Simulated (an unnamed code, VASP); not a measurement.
# Te2Pt (Moncheite) in two plane-wave programs, part 2 of 2

One calculation is typed for both programs; each brings its own data sets and cutoff. How far apart do they land?  The cell comes out of the VASP series on this material, whose earlier steps may have relaxed, scaled or displaced it; both programs get it as it stands.

VASP 6.6.1 and the unnamed code.

So far. Step 2 (VASP: band structure, LDA): The run ends at a pressure of 0.02 GPa.

### Step 6. VASP: band structure, LDA, spin-orbit coupling

Level of this step: LDA, spin-orbit coupling; plane waves and PAW (Te, Pt) (VASP).

The same path points are solved in both programs, so levels can be compared one by one.

Input file INCAR:

```
SYSTEM = Te2Pt
PREC = Accurate
ENCUT = 400
EDIFF = 1E-06
NELM = 100
ISMEAR = 0
SIGMA = 0.05
LREAL = .FALSE.
ALGO = Normal
GGA = CA
LNONCOLLINEAR = .TRUE.
MAGMOM = 0 0 0 0 0 0 0 0 0
NBANDS = 34
GGA_COMPAT = .FALSE.
LASPH = .TRUE.
LSORBIT = .TRUE.
LMAXMIX = 4
LORBIT = 11
LWAVE = .FALSE.
LCHARG = .FALSE.
KPAR = 2
```

Input file POSCAR:

```
Te2Pt
1.0
    4.0172852372      0.0000000000      0.0000000000
   -2.0086426186      3.4790710697      0.0000000000
    0.0000000000      0.0000000000      5.1216661010
Te Pt
2 1
Direct
    0.3333333333      0.6666666667      0.2623624959
    0.6666666667      0.3333333333      0.7376375041
    0.0000000000      0.0000000000      0.0000000000
```

Input file KPOINTS:

```
Automatic mesh
0
Gamma
5 5 3
0 0 0
```

Input file KPOINTS_OPT:

```
Line mode
16
Line-mode
Reciprocal
  0.00000000   0.00000000   0.00000000 GAMMA
  0.50000000   0.00000000   0.00000000 M

  0.50000000   0.00000000   0.00000000 M
  0.33333333   0.33333333   0.00000000 K

  0.33333333   0.33333333   0.00000000 K
  0.00000000   0.00000000   0.00000000 GAMMA

  0.00000000   0.00000000   0.00000000 GAMMA
  0.00000000   0.00000000   0.50000000 A

  0.00000000   0.00000000   0.50000000 A
  0.50000000   0.00000000   0.50000000 L

  0.50000000   0.00000000   0.50000000 L
  0.33333333   0.33333333   0.50000000 H

  0.33333333   0.33333333   0.50000000 H
  0.00000000   0.00000000   0.50000000 A

  0.50000000   0.00000000   0.50000000 L
  0.50000000   0.00000000   0.00000000 M

  0.33333333   0.33333333   0.00000000 K
  0.33333333   0.33333333   0.50000000 H
```

The projector-augmented-wave data sets are Te and Pt (LDA family, release 64).

The run is started by

```sh
> mpirun -np 2 vasp_ncl
```

Numbers of over 12 decimals in the logs are rounded to 6 here.

What it wrote:

```text
[... set-up lines as in an earlier step ...]
 entering main loop
       N       E                     dE             d eps       ncg     rms          rms(c)
DAV:   1     0.940087603299E+02    0.94009E+02   -0.78861E+03   840   0.900E+02
DAV:   2    -0.118932319980E+02   -0.10590E+03   -0.10002E+03   982   0.190E+02
DAV:   3    -0.173203616501E+02   -0.54271E+01   -0.53437E+01   956   0.423E+01
DAV:   4    -0.174038419547E+02   -0.83480E-01   -0.83428E-01   964   0.602E+00
[...]
DAV:  12    -0.169280908704E+02    0.69337E-05   -0.47885E-05   940   0.514E-02    0.391E-02
DAV:  13    -0.169280891055E+02    0.17650E-05   -0.20687E-06   852   0.979E-03    0.137E-02
DAV:  14    -0.169280892874E+02   -0.18193E-06   -0.48934E-07   488   0.437E-03
   1 F= -.16928089E+02 E0= -.16926813E+02  d E =-.255331E-02  mag=    -0.0000     0.0000     0.0000
 Start KPOINTS_OPT (optional k-point list driver)
k-point batch [1-12\144]
       N       E                     dE             ncg
DAV:   1     0.234766834659E+04    0.66580E+03      816
DAV:   2     0.103688912240E+04   -0.13108E+04     1004
DAV:   3     0.966523097025E+03   -0.70366E+02      986
DAV:   4     0.965299256908E+03   -0.12238E+01      968
DAV:   5     0.965272753170E+03   -0.26504E-01      960
DAV:   6     0.965271724848E+03   -0.10283E-02     1020
DAV:   7     0.965271706936E+03   -0.17913E-04      974
DAV:   8     0.965271706191E+03   -0.74449E-06      706
[...]
k-point batch [133-144\144]
       N       E                     dE             ncg
DAV:   1     0.213192625745E+04   -0.57325E+04      824
DAV:   2     0.896734527960E+03   -0.12352E+04      994
DAV:   3     0.843002207220E+03   -0.53732E+02      974
DAV:   4     0.842171464479E+03   -0.83074E+00     1006
DAV:   5     0.842152206981E+03   -0.19257E-01     1000
DAV:   6     0.842151453144E+03   -0.75384E-03     1040
DAV:   7     0.842151419184E+03   -0.33960E-04      992
DAV:   8     0.842151417562E+03   -0.16213E-05      830
DAV:   9     0.842151417483E+03   -0.79711E-07      694
```

From OUTCAR (step 6):

```text
  Total        0.1605880      0.1605880      0.1887164      0.0000000      0.0000000     -0.0000000
  in kB        3.5943174      3.5943174      4.2238929      0.0000000      0.0000000     -0.0000000
  external PRESSURE =       3.8041759 kB  Pullay stress =       0.0000000 kB

 POSITION                                       TOTAL-FORCE (eV/Angst)
 -----------------------------------------------------------------------------------
     -0.00000      2.31938      1.34373        -0.000000      0.000000      0.018237
      2.00864      1.15969      3.77793         0.000000      0.000000     -0.018237
      0.00000      0.00000      0.00000         0.000000      0.000000      0.000000
 -----------------------------------------------------------------------------------
    total drift:                                0.000000     -0.000000     -0.000000

  FREE ENERGIE OF THE ION-ELECTRON SYSTEM (eV)
  ---------------------------------------------------
  free  energy   TOTEN  =       -16.9280892874 eV

  energy  without entropy=      -16.9255359790  energy(sigma->0) =      -16.92681263

 magnetization (x)
# of ion       s       p       d       tot
------------------------------------------
    1        0.000   0.000   0.000   0.000
    2        0.000   0.000   0.000   0.000
    3       -0.000   0.000   0.000   0.000
--------------------------------------------------
tot         -0.000   0.000   0.000   0.000

 magnetization (y)
# of ion       s       p       d       tot
------------------------------------------
    1        0.000   0.000  -0.000   0.000
    2        0.000   0.000  -0.000   0.000
    3        0.000   0.000  -0.000  -0.000
--------------------------------------------------
tot          0.000   0.000  -0.000   0.000

 magnetization (z)
# of ion       s       p       d       tot
------------------------------------------
    1        0.000   0.000   0.000   0.000
    2        0.000   0.000   0.000   0.000
    3       -0.000  -0.000   0.000   0.000
--------------------------------------------------
tot         -0.000  -0.000   0.000   0.000

[... 1 part as in an earlier step ...]

[... 2 further parts left out ...]
[key lines of the parts left out:]
E-fermi :   8.8536
```

The run ends at a pressure of 0.38 GPa, with forces up to 0.018 eV/Å.

### Step 7. The unnamed code: band structure, LDA, spin-orbit coupling

The same cell, functional (in two slightly different forms), mesh and smearing now go to the unnamed code, which takes its cutoff from its data sets.

The cell comes out of the VASP series on this material, whose earlier steps may have relaxed, scaled or displaced it; both programs get it as it stands.

Input file input.yaml:

```yaml
crystal:
  lattice:
    - [4.0172852372, 0.0, 0.0]
    - [-2.0086426186, 3.4790710697, 0.0]
    - [0.0, 0.0, 5.121666101]
  atoms:
    - { symbol: Te, position: [0.3333333333, 0.6666666667, 0.2623624959] }
    - { symbol: Te, position: [0.6666666667, 0.3333333333, 0.7376375041] }
    - { symbol: Pt, position: [0.0, 0.0, 0.0] }
hamiltonian:
  xc: lda
  pseudopotentials: { kind: paw_fr }
magnetization:
  noncollinear: true
  spin_orbit: true
kpoints:
  mp_grid: { grid: [5, 5, 3] }
  band_path:
    path:
      - [0.0, 0.0, 0.0]
      - [0.13333, 0.0, 0.0]
      - [0.3, 0.0, 0.0]
      - [0.46667, 0.0, 0.0]
      - [0.46667, 0.06667, 0.0]
      - [0.41111, 0.17778, 0.0]
      - [0.35556, 0.28889, 0.0]
      - [0.28889, 0.28889, 0.0]
      - [0.17778, 0.17778, 0.0]
      - [0.06667, 0.06667, 0.0]
      - [0.0, 0.0, 0.03333]
      - [0.0, 0.0, 0.2]
      - [0.0, 0.0, 0.36667]
      - [0.0, 0.0, 0.5]
      - [0.16667, 0.0, 0.5]
      - [0.3, 0.0, 0.5]
      - [0.46667, 0.0, 0.5]
      - [0.46667, 0.06667, 0.5]
      - [0.41111, 0.17778, 0.5]
      - [0.35556, 0.28889, 0.5]
      - [0.28889, 0.28889, 0.5]
      - [0.17778, 0.17778, 0.5]
      - [0.06667, 0.06667, 0.5]
      - [0.5, 0.0, 0.46667]
      - [0.5, 0.0, 0.3]
      - [0.5, 0.0, 0.13333]
      - [0.33333, 0.33333, 0.0]
      - [0.33333, 0.33333, 0.16667]
      - [0.33333, 0.33333, 0.33333]
      - [0.33333, 0.33333, 0.5]
    npoints: 1
scf:
  occupations: { method: gaussian, width: 0.05 }
  n_extra_bands: 14
output:
  forces: true
  stress: true
  eigenvalues: true
  write_density: true
  write_potential: true
  elf: true
  volumetric_format: npy
```

The run is started by

```sh
> dft run input.yaml --threads 2 --pin off --max-ram 4608MiB --backend cpu --events-out ev --progress --plain --runs-dir out
```

What it wrote:

```text
[...]
non-collinear run that drives no moment, with spin-orbit: no starting moment large enough to seed its density (crystal.atoms[].spin), no starting occupations that ask for one, no magnetisation constraint and no magnetic field, so the semilocal B_xc is pinned to zero
Crystal: 3 atoms, lattice volume = 71.583 Å³
Basis set: ecut = 420 eV, 1409 PW (Γ)
[...]
k-point 1: bands = [... 46 lower, 13.2040, 13.2040, 13.5332, 13.5332, 15.7359, 15.7359, 16.0202, 16.0202, ... 10 higher]
  k-point 2: bands = [... 46 lower, 12.4106, 12.4106, 13.3881, 13.3881, 15.5376, 15.5376, 15.9086, 15.9086, ... 10 higher]
  k-point 11: bands = [... 46 lower, 11.3114, 11.3114, 12.0958, 12.0958, 15.0022, 15.0022, 16.1655, 16.1655, ... 10 higher]
[key lines of the parts left out:]
SCF converged after 8 iterations
Magnetization: |M| = 0.0000 μB,  M = (+0.0000, +0.0000, +0.0000) μB
Free energy (F): -25939.061088 eV
Fermi energy:    13.879785 eV
P = ⅓ Tr σ = 0.1066 GPa (1.066 kbar)
```

The job ended after 31 s (2 threads of Arm Neoverse N1, shared host; peak memory 0.55 GiB).

### Step 8. Side by side

What differs besides the data sets and the points named for the pairs above, as far as they apply: spin-orbit coupling enters by fully relativistic files in the unnamed code and inside the spheres in VASP; the data sets hold 50 valence electrons in the unnamed code (fully relativistic PAW (standard-fr) files) and 22 in VASP. Total energies have different zeros and are not compared.

The two programs side by side:

```
      quantity  unnamed  VASP  difference
pressure (GPa)    0.11  0.38       -0.27
```

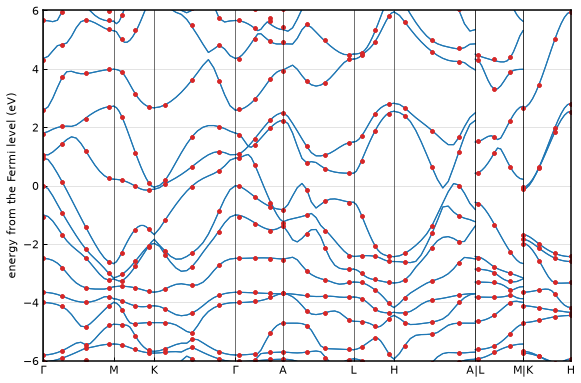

Bands from VASP (lines) and levels from the unnamed code (dots). Dots without a line are higher empty bands that the VASP plot leaves out.

At this near-relaxed geometry the largest component of a force difference is 58 meV/Å. Levels from 3 eV below to 2 eV above the Fermi level differ by 16 meV r.m.s. and 54 meV at most; each VASP level is matched to the nearest of the unnamed code, which flatters the figure a little.

### Step 9. Further runs

The difference is large enough to ask for its cause, so further runs change the set-up of one program at a time, as the table lists.

| run | r.m.s. force difference (meV/Å) |
| --- | --- |
| as above | 27 |
| cores kept as stored, as VASP does, whose cores stay as stored | 25 |
| unnamed code's larger PAW set (cutoff 900 eV) | 27 |

Wall times of the further runs, in the table's order: the unnamed code 29 s and the unnamed code 96 s, on 2 threads of Arm Neoverse N1, shared host.

### Step 10. Outcome

```
r.m.s. force difference (band structure, LDA)                      : 19 meV/Å
r.m.s. force difference (band structure, LDA, spin-orbit coupling) : 27 meV/Å
```

In words: The r.m.s. force difference is 27 meV/Å (band structure, LDA, spin-orbit coupling), beyond the 12 meV/Å picked in this series as the mark of a large difference. For band structure, LDA: no further run halves the r.m.s. force difference; only the unnamed code's side was varied, and the unnamed code's runs with other potentials lie closer to each other than to VASP, which for this quantity points to VASP's side; this was not tested here. The all-electron run, which needs no data set, lies 18 meV/Å from VASP, against 19 for the unnamed code's PAW result. For band structure, LDA, spin-orbit coupling: no further run halves the r.m.s. force difference; only the unnamed code's side was varied. 1 further run on this material is not shown. How closely two codes agree says nothing of how well the functional describes the real material.

[Lines on the potential files, build, host, timing and source positions are cut from VASP's logs without a mark.]

[Logs are printed without paths, hosts, clocks, repeated set-up lines and the standing remarks that a program may print on its own settings, such as how far it seeks lower states.]

[Hosts, paths, dates, database ids (printed as entryN), source tags and the programs' standing remarks are cut or masked in the printed files.]
